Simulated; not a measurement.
# SnH2S2: one molecule under many settings

How do the results and run time of SnH2S2 respond when the settings are drawn wide?

The runs use an electronic-structure code, Gaussian basis; the settings change from run to run.

**1. The geometry**

An earlier PBE0-D4/def2-TZVP relaxation fixed the geometry. Sn takes a core potential in def2 sets; no spin-orbit term is included.

SMILES `[SH][Sn][SH]`, 5 atoms, charge 0, spin multiplicity 1.

Atoms are counted from 1 here; the program's logs count them from 0.

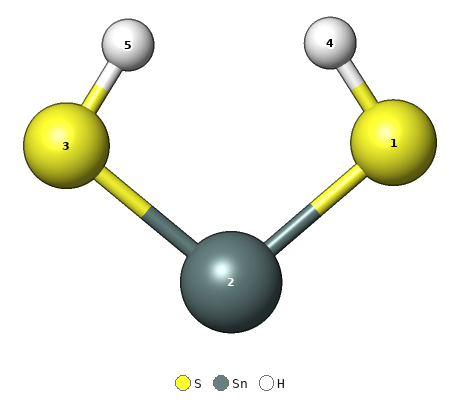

The structure; sulfur yellow, tin teal, hydrogen white; atoms are numbered from 1 in the order of the file.

**2. RPBE/def2-mTZVP**

Set apart from the defaults: charge -1, multiplicity 2, restricted open-shell orbitals, a grid of angular degree 47, D3(BJ) dispersion, the search for lower states set to light.

Contents of in.yaml:

```yaml
crystal:
  periodic: [false, false, false]
  atoms:
    - {symbol: S, position_ang: [-1.794160, -0.100301, -0.509668]}
    - {symbol: Sn, position_ang: [-0.205756, 1.679346, -0.003157]}
    - {symbol: S, position_ang: [1.778288, 0.351506, 0.494014]}
    - {symbol: H, position_ang: [-0.967938, -1.141551, -0.322531]}
    - {symbol: H, position_ang: [1.239364, -0.862499, 0.300041]}
basis:
  gaussian: {orbitals: def2-mTZVP, final_grid: {core_spheres: 20, valence_spheres: 16, degree: 47}}
total_charge: -1
magnetization: {spin_polarized: false, initial_magnetization: 1}
hamiltonian: {xc: {name: RPBE}, dispersion: d3bj}
scf: {lower_state_search: light}
```

The run is started by

```console
$ dft run in.yaml --threads 4 --pin off --events-out ev --progress --plain --max-ram 10444MiB
```

What it wrote:

```text
Functional definition: RPBE
  name "RPBE"
  cite "Hammer, Hansen & Nørskov, Phys. Rev. B 59, 7413 (1999) doi:10.1103/PhysRevB.59.7413"
  cite "Perdew, Burke & Ernzerhof, Phys. Rev. Lett. 77, 3865 (1996) doi:10.1103/PhysRevLett.77.3865"
  parameter kappa = 0.804
  parameter beta = 0.06672455060314922
  exchange = rpbe_x(kappa = kappa, mu = beta*pi^2/3)
  correlation = pbe_c(beta = beta)
917 factors; their error is unknown
mean field evaluation 1: about -27537.1777 eV, gradient 1.0e1 eV
mean field evaluation 2: about -27537.2698 eV, gradient 8.3e0 eV
mean field evaluation 4: about -27537.4708 eV, gradient 3.9e-1 eV
mean field evaluation 8: about -27537.4412 eV, gradient 7.7e-2 eV
mean field evaluation 16: about -27537.1481 eV, gradient 1.0e1 eV
mean field evaluation 32: about -27535.6196 eV, gradient 1.1e1 eV
mean field -27537.44120165 eV, -1011.9822986127 hartree, gradient 4.9e-5 eV, S^2 0.750000; 4 other end points of the search recorded, 0 dependent functions left out
reference -27537.44123802 eV, -1011.9822999493 hartree; 29, 28 occupied and 57, 58 virtual orbitals, 917 factors
Total energy: -27538.80893474 eV, -1012.0325618767 hartree
```

Wall time 1.6 s (4 threads of Intel Xeon 6975P-C, shared host).

**3. RPA/def2-mTZVPP**

Set apart from the defaults: unrestricted orbitals, correlated electrons set to outside_noble_gas, the search for lower states set to full.

Contents of in.yaml:

```yaml
crystal:
  periodic: [false, false, false]
  atoms:
    - {symbol: S, position_ang: [-1.794160, -0.100301, -0.509668]}
    - {symbol: Sn, position_ang: [-0.205756, 1.679346, -0.003157]}
    - {symbol: S, position_ang: [1.778288, 0.351506, 0.494014]}
    - {symbol: H, position_ang: [-0.967938, -1.141551, -0.322531]}
    - {symbol: H, position_ang: [1.239364, -0.862499, 0.300041]}
basis:
  gaussian: {orbitals: def2-mTZVPP}
magnetization: {spin_polarized: true, initial_magnetization: 0}
hamiltonian: {xc: {name: PBE0}}
correlation: {method: rpa, electrons: outside_noble_gas}
scf: {lower_state_search: full}
```

Same command.

What it wrote, shortened:

```text
Functional definition: PBE0
  name "PBE0"
  cite "Adamo & Barone, J. Chem. Phys. 110, 6158 (1999) doi:10.1063/1.478522"
  cite "Perdew, Burke & Ernzerhof, Phys. Rev. Lett. 77, 3865 (1996) doi:10.1103/PhysRevLett.77.3865"
  parent pbe
[...]
1010 factors; integrals over basis functions are off by at most 9.3e-4 eV
[...]
mean field -27529.85700908 eV, -1011.7035846764 hartree, gradient 5.6e-6 eV, S^2 0.000000; 0 other end points of the search recorded, 0 dependent functions left out
19 core orbitals not correlated: weight in the atoms' cores, before any rotation towards them, 0.995 or more for the frozen orbitals, at most 0.003 for the correlated occupied ones
reference -27473.72603980 eV, -1009.6408096023 hartree; 9, 9 occupied and 72, 72 virtual orbitals, 1010 factors
Total energy: -27489.18207315 eV, -1010.2088083514 hartree
```

Run time: 1.6 s. Hardware: 4 threads of Intel Xeon 6975P-C, shared host; peak memory 0.29 GiB.

⟨S²⟩ 0.000.

**4. RPBE/def2-TZVP**

Options: charge +1, multiplicity 2, D4 dispersion, the search for lower states set to off.

Edit in.yaml of step 3 so:

```diff
@@ -9,6 +9,7 @@
 basis:
-  gaussian: {orbitals: def2-mTZVPP}
-magnetization: {spin_polarized: true, initial_magnetization: 0}
-hamiltonian: {xc: {name: PBE0}}
-correlation: {method: rpa, electrons: outside_noble_gas}
-scf: {lower_state_search: full}
+  gaussian: {orbitals: def2-TZVP}
+total_charge: 1
+magnetization: {spin_polarized: true, initial_magnetization: 1}
+hamiltonian: {xc: {name: RPBE}, dispersion: d4}
+scf: {lower_state_search: off}
+output: {forces: true}
```

Launched as before.

What it wrote, shortened:

```text
Functional definition: RPBE
  name "RPBE"
  cite "Hammer, Hansen & Nørskov, Phys. Rev. B 59, 7413 (1999) doi:10.1103/PhysRevB.59.7413"
  cite "Perdew, Burke & Ernzerhof, Phys. Rev. Lett. 77, 3865 (1996) doi:10.1103/PhysRevLett.77.3865"
[...]
998 factors; their error is unknown
[...]
mean field -27528.53991473 eV, -1011.6551823519 hartree, gradient 1.3e-6 eV, S^2 0.757116; 0 other end points of the search recorded, 0 dependent functions left out
[...]
reference -27528.53995175 eV, -1011.6551837124 hartree; 28, 27 occupied and 108, 109 virtual orbitals, 998 factors
Total energy: -27528.96763503 eV, -1011.6709007828 hartree
Atom 0 at    -1.794160    -0.100301    -0.509668 Å, force    -0.929418    -0.165918    -0.115652 eV/Å
Atom 1 at    -0.205756     1.679346    -0.003157 Å, force    -0.091108     0.715566     0.002161 eV/Å
Atom 2 at     1.778288     0.351506     0.494014 Å, force     0.941506     0.071630     0.115413 eV/Å
Atom 3 at    -0.967938    -1.141551    -0.322531 Å, force     0.357211    -0.269780    -0.149735 eV/Å
Atom 4 at     1.239364    -0.862499     0.300041 Å, force    -0.278190    -0.351498     0.147813 eV/Å
Dipole moment:     0.027833    -0.218563    -0.000671 e Å
Checks for a lower state left out: stability, starts, cluster_reference, orbital_swaps, neighbouring_geometries, increment
```

Wall time 1.3 s (4 threads of Intel Xeon 6975P-C, shared host).

Largest force 0.951 eV/Å, ⟨S²⟩ 0.757.

**5. wB97X-V/def2-mTZVP**

Options: relativity set to none.

Edit in.yaml of step 4 so:

```diff
@@ -9,7 +9,4 @@
 basis:
-  gaussian: {orbitals: def2-TZVP}
-total_charge: 1
-magnetization: {spin_polarized: true, initial_magnetization: 1}
-hamiltonian: {xc: {name: RPBE}, dispersion: d4}
-scf: {lower_state_search: off}
+  gaussian: {orbitals: def2-mTZVP}
+hamiltonian: {xc: {name: wB97X-V}, pseudopotentials: {relativity: none}}
 output: {forces: true}
```

Launched as before.

What it wrote, shortened:

```text
Functional definition: wB97X-V
  name "wB97X-V"
  cite "Mardirossian & Head-Gordon, Phys. Chem. Chem. Phys. 16, 9904 (2014) doi:10.1039/C3CP54374A"
  cite "Becke, J. Chem. Phys. 107, 8554 (1997) doi:10.1063/1.475007"
  cite "Vydrov & Van Voorhis, J. Chem. Phys. 133, 244103 (2010) doi:10.1063/1.3521275"
[...]
      + integral(e_c_pw_opposite_spin*poly(b97_u_opposite, cos0, cos1)) + vv10(b, c)
888 factors; integrals over basis functions are off by at most 7.8e-4 eV
242 factors; integrals over basis functions are off by at most 3.5e-5 eV
[...]
mean field -27532.91328590 eV, -1011.8159007780 hartree, gradient 1.6e-5 eV, S^2 0.000000; 0 other end points of the search recorded, 0 dependent functions left out
[...]
reference -27532.91328414 eV, -1011.8159007131 hartree; 28, 28 occupied and 58, 58 virtual orbitals, 888 factors
Total energy: -27532.91328414 eV, -1011.8159007131 hartree
Atom 0 at    -1.794160    -0.100301    -0.509668 Å, force     0.004125     0.138210     0.006408 eV/Å
Atom 1 at    -0.205756     1.679346    -0.003157 Å, force    -0.013476     0.106107     0.000353 eV/Å
Atom 2 at     1.778288     0.351506     0.494014 Å, force    -0.038522     0.132855    -0.005603 eV/Å
Atom 3 at    -0.967938    -1.141551    -0.322531 Å, force     0.050217    -0.185345     0.006805 eV/Å
Atom 4 at     1.239364    -0.862499     0.300041 Å, force    -0.002344    -0.191826    -0.007963 eV/Å
Dipole moment:    -0.018299     0.143606     0.000412 e Å
```

Run time: 1.9 s. Hardware: 4 threads of Intel Xeon 6975P-C, shared host.

Largest force 0.192 eV/Å, dipole 0.70 D.

**6. SPW92/x2c-TZVPPall**

Edit in.yaml of step 5 so:

```diff
@@ -9,4 +9,3 @@
 basis:
-  gaussian: {orbitals: def2-mTZVP}
-hamiltonian: {xc: {name: wB97X-V}, pseudopotentials: {relativity: none}}
-output: {forces: true}
+  gaussian: {orbitals: x2c-TZVPPall}
+hamiltonian: {xc: {name: SPW92}}
```

Same command.

What it wrote:

```text
Functional definition: SPW92
  name "SPW92"
  cite "Dirac, Proc. Camb. Phil. Soc. 26, 376 (1930) doi:10.1017/S0305004100016108"
  cite "Slater, Phys. Rev. 81, 385 (1951) doi:10.1103/PhysRev.81.385"
  cite "Perdew & Wang, Phys. Rev. B 45, 13244 (1992) doi:10.1103/PhysRevB.45.13244"
  exchange = slater_x
  correlation = pw_c
1270 factors; their error is unknown
mean field evaluation 1: about -189598.8903 eV, gradient 3.1e1 eV
mean field evaluation 2: about -189582.9033 eV, gradient 7.7e1 eV
mean field evaluation 4: about -189601.6506 eV, gradient 5.0e0 eV
mean field evaluation 8: about -189601.6763 eV, gradient 1.1e-1 eV
mean field -189601.67628538 eV, -6967.7330868557 hartree, gradient 4.7e-5 eV, S^2 0.000000; 0 other end points of the search recorded, 0 dependent functions left out
reference -189601.67631424 eV, -6967.7330879162 hartree; 42, 42 occupied and 130, 130 virtual orbitals, 1270 factors
Total energy: -189601.67631424 eV, -6967.7330879162 hartree
Relativity: scalar
```

Wall time 0.55 s (4 threads of Intel Xeon 6975P-C, shared host).

**7. r2SCAN50/STO-3G**

Set apart from the defaults: a point charge of 1.00 e beside it, D3(BJ) with three-body dispersion.

Edit in.yaml of step 6 so:

```diff
@@ -9,3 +9,3 @@
 basis:
-  gaussian: {orbitals: x2c-TZVPPall}
-hamiltonian: {xc: {name: SPW92}}
+  gaussian: {orbitals: STO-3G, point_charges: [{charge: 1.00, position_ang: [6.231, 0.498, 0.685]}]}
+hamiltonian: {xc: {name: r2SCAN50}, dispersion: d3bjatm}
```

The command is unchanged.

What it wrote, shortened:

```text
Functional definition: r2SCAN50
  name "r2SCAN50"
  cite "Bursch, Neugebauer, Ehlert & Grimme, J. Chem. Phys. 156, 134105 (2022) doi:10.1063/5.0086040"
  cite "Furness, Kaplan, Ning, Perdew & Sun, J. Phys. Chem. Lett. 11, 8208 (2020) doi:10.1021/acs.jpclett.0c02405"
  cite "Furness, Kaplan, Ning, Perdew & Sun, J. Phys. Chem. Lett. 11, 9248 (2020) doi:10.1021/acs.jpclett.0c03077"
  parent r2scan
[...]
574 factors; integrals over basis functions are off by at most 3.8e-5 eV
[...]
mean field -183799.81773267 eV, -6754.5187176847 hartree, gradient 3.0e-5 eV, S^2 0.000000; 0 other end points of the search recorded, 0 dependent functions left out
reference -183799.81773553 eV, -6754.5187177897 hartree; 42, 42 occupied and 5, 5 virtual orbitals, 574 factors
Total energy: -183799.88050910 eV, -6754.5210246758 hartree
```

It took 0.55 s on 4 threads of Intel Xeon 6975P-C, shared host.

**8. wB97/def2-SVP**

Options: charge +1, multiplicity 2, atoms shaken by 0.03 Å.

Contents of in.yaml:

```yaml
crystal:
  periodic: [false, false, false]
  atoms:
    - {symbol: S, position_ang: [-1.764465, -0.134738, -0.520412]}
    - {symbol: Sn, position_ang: [-0.194509, 1.652461, 0.036409]}
    - {symbol: S, position_ang: [1.755899, 0.331873, 0.538511]}
    - {symbol: H, position_ang: [-1.019503, -1.115503, -0.341625]}
    - {symbol: H, position_ang: [1.159671, -0.817865, 0.255105]}
basis:
  gaussian: {orbitals: def2-SVP}
total_charge: 1
magnetization: {spin_polarized: true, initial_magnetization: 1}
hamiltonian: {xc: {name: wB97}}
```

Same command.

What it wrote, shortened:

```text
Functional definition: wB97
  name "wB97"
  cite "Chai & Head-Gordon, J. Chem. Phys. 128, 084106 (2008) doi:10.1063/1.2834918"
  cite "Becke, J. Chem. Phys. 107, 8554 (1997) doi:10.1063/1.475007"
[...]
  # The coefficients of nought are those of the uniform gas.
[...]
      + integral(e_c_pw_opposite_spin*poly(b97_u_opposite, 1, cos1, cos2, cos3, cos4))
817 factors; their error is unknown
271 factors; integrals over basis functions are off by at most 2.1e-5 eV
[...]
mean field -27520.74767707 eV, -1011.3688228997 hartree, gradient 1.1e-5 eV, S^2 0.764295; 6 other end points of the search recorded, 0 dependent functions left out
reference -27520.74766988 eV, -1011.3688226352 hartree; 28, 27 occupied and 44, 45 virtual orbitals, 817 factors
Total energy: -27520.74766988 eV, -1011.3688226352 hartree
```

Wall time 4.7 s (4 threads of Intel Xeon 6975P-C, shared host); peak memory 0.29 GiB.

⟨S²⟩ 0.764.

**9. PBEsol/ANO-RCC-VTZP**

Set apart from the defaults: the search for lower states set to off.

Contents of in.yaml:

```yaml
crystal:
  periodic: [false, false, false]
  atoms:
    - {symbol: S, position_ang: [-1.794160, -0.100301, -0.509668]}
    - {symbol: Sn, position_ang: [-0.205756, 1.679346, -0.003157]}
    - {symbol: S, position_ang: [1.778288, 0.351506, 0.494014]}
    - {symbol: H, position_ang: [-0.967938, -1.141551, -0.322531]}
    - {symbol: H, position_ang: [1.239364, -0.862499, 0.300041]}
basis:
  gaussian: {orbitals: ANO-RCC-VTZP}
hamiltonian: {xc: {name: PBEsol}}
scf: {lower_state_search: off}
```

The command is unchanged.

What it wrote, shortened:

```text
Functional definition: PBEsol
  name "PBEsol"
  cite "Perdew et al., Phys. Rev. Lett. 100, 136406 (2008) doi:10.1103/PhysRevLett.100.136406"
  cite "Perdew, Burke & Ernzerhof, Phys. Rev. Lett. 77, 3865 (1996) doi:10.1103/PhysRevLett.77.3865"
  parent pbesol
[...]
1424 factors; their error is unknown
[...]
mean field -189704.12003494 eV, -6971.4978252130 hartree, gradient 8.5e-6 eV, S^2 0.000000; 0 other end points of the search recorded, 0 dependent functions left out
reference -189704.12010120 eV, -6971.4978276482 hartree; 42, 42 occupied and 122, 122 virtual orbitals, 1424 factors
Total energy: -189704.12010120 eV, -6971.4978276482 hartree
Relativity: scalar
Checks for a lower state left out: stability, starts, cluster_reference, orbital_swaps, neighbouring_geometries, increment
```

Wall time 1.1 s (4 threads of Intel Xeon 6975P-C, shared host); peak memory 0.31 GiB.

**10. HSE06/def2-SVPD**

Options: high accuracy.

Edit in.yaml of step 9 so:

```diff
@@ -9,4 +9,5 @@
 basis:
-  gaussian: {orbitals: ANO-RCC-VTZP}
-hamiltonian: {xc: {name: PBEsol}}
-scf: {lower_state_search: off}
+  gaussian: {orbitals: def2-SVPD}
+hamiltonian: {xc: {name: HSE06}}
+accuracy: high
+output: {forces: true}
```

Launched as before.

What it wrote, shortened:

```text
Functional definition: HSE06
  name "HSE06"
  cite "Heyd, Scuseria & Ernzerhof, J. Chem. Phys. 118, 8207 (2003) doi:10.1063/1.1564060"
  cite "Krukau, Vydrov, Izmaylov & Scuseria, J. Chem. Phys. 125, 224106 (2006) doi:10.1063/1.2404663"
  cite "Heyd & Scuseria, J. Chem. Phys. 120, 7274 (2004) doi:10.1063/1.1668634"
  cite "Ernzerhof & Perdew, J. Chem. Phys. 109, 3313 (1998) doi:10.1063/1.476928"
  cite "Perdew, Burke & Ernzerhof, Phys. Rev. Lett. 77, 3865 (1996) doi:10.1103/PhysRevLett.77.3865"
  parent pbe
[...]
  # The whole range is PBE's own exchange, as in plane waves. The composition of these papers is wPBEh.
[...]
2068 factors; integrals over basis functions are off by at most 3.6e-9 eV
170 factors; integrals over basis functions are off by at most 1.1e-9 eV
[...]
mean field -27522.37651042 eV, -1011.4286814211 hartree, gradient 2.2e-8 eV, S^2 0.000000; 0 other end points of the search recorded, 0 dependent functions left out
[...]
reference -27522.37651388 eV, -1011.4286815483 hartree; 28, 28 occupied and 74, 74 virtual orbitals, 2068 factors
Total energy: -27522.37651388 eV, -1011.4286815483 hartree
Atom 0 at    -1.794160    -0.100301    -0.509668 Å, force    -0.370870    -0.089176    -0.105738 eV/Å
Atom 1 at    -0.205756     1.679346    -0.003157 Å, force    -0.068470     0.538163     0.001653 eV/Å
Atom 2 at     1.778288     0.351506     0.494014 Å, force     0.381514     0.006028     0.105470 eV/Å
Atom 3 at    -0.967938    -1.141551    -0.322531 Å, force     0.134941    -0.214167     0.029067 eV/Å
Atom 4 at     1.239364    -0.862499     0.300041 Å, force    -0.077113    -0.240848    -0.030453 eV/Å
Dipole moment:    -0.020230     0.158786     0.000463 e Å
```

Run time: 2.6 s. Hardware: 4 threads of Intel Xeon 6975P-C, shared host; peak memory 0.45 GiB.

Largest force 0.543 eV/Å, dipole 0.77 D.

**11. The runs in one table**

```csv
level,charge,multiplicity,geometry,functions,energy (eV),time
RPBE/def2-mTZVP,-1,2,relaxed,86,-27538.809,1.6 s
RPA/def2-mTZVPP,0,1,relaxed,100,-27489.182,1.6 s
RPBE/def2-TZVP,1,2,relaxed,136,-27528.968,1.3 s
wB97X-V/def2-mTZVP,0,1,relaxed,86,-27532.913,1.9 s
SPW92/x2c-TZVPPall,0,1,relaxed,172,-189601.676,0.55 s
r2SCAN50/STO-3G,0,1,"relaxed, point charge",47,-183799.881,0.55 s
wB97/def2-SVP,1,2,shaken,72,-27520.748,4.7 s
PBEsol/ANO-RCC-VTZP,0,1,relaxed,164,-189704.120,1.1 s
HSE06/def2-SVPD,0,1,relaxed,102,-27522.377,2.6 s
```

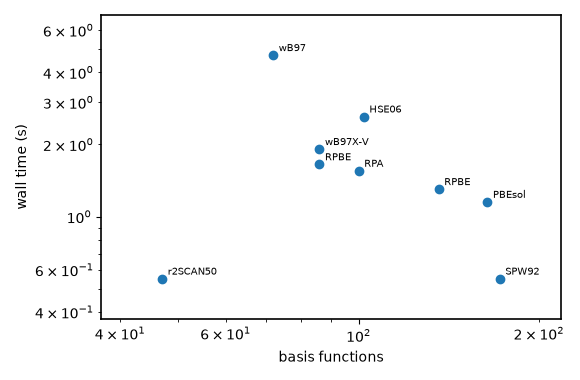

Wall time against the number of basis functions (shared host).

**12. What came out**

```
                                         quantity                       value
                                             runs                           9
                                         quickest  SPW92/x2c-TZVPPall, 0.55 s
                                          slowest        wB97/def2-SVP, 4.7 s
spread of total energies, same state and geometry                 162214.9 eV
                  dipole, same state and geometry              0.70 to 0.77 D
```

wB97/def2-SVP took 9 times as long as SPW92/x2c-TZVPPall. The totals spread over 162215 eV; they can't be compared across methods or bases. At the PBE0-D4/def2-TZVP geometry and in the same state, other levels leave forces up to 0.54 eV/Å (HSE06/def2-SVPD). The dipole changes by 11 % between the lowest and highest value.
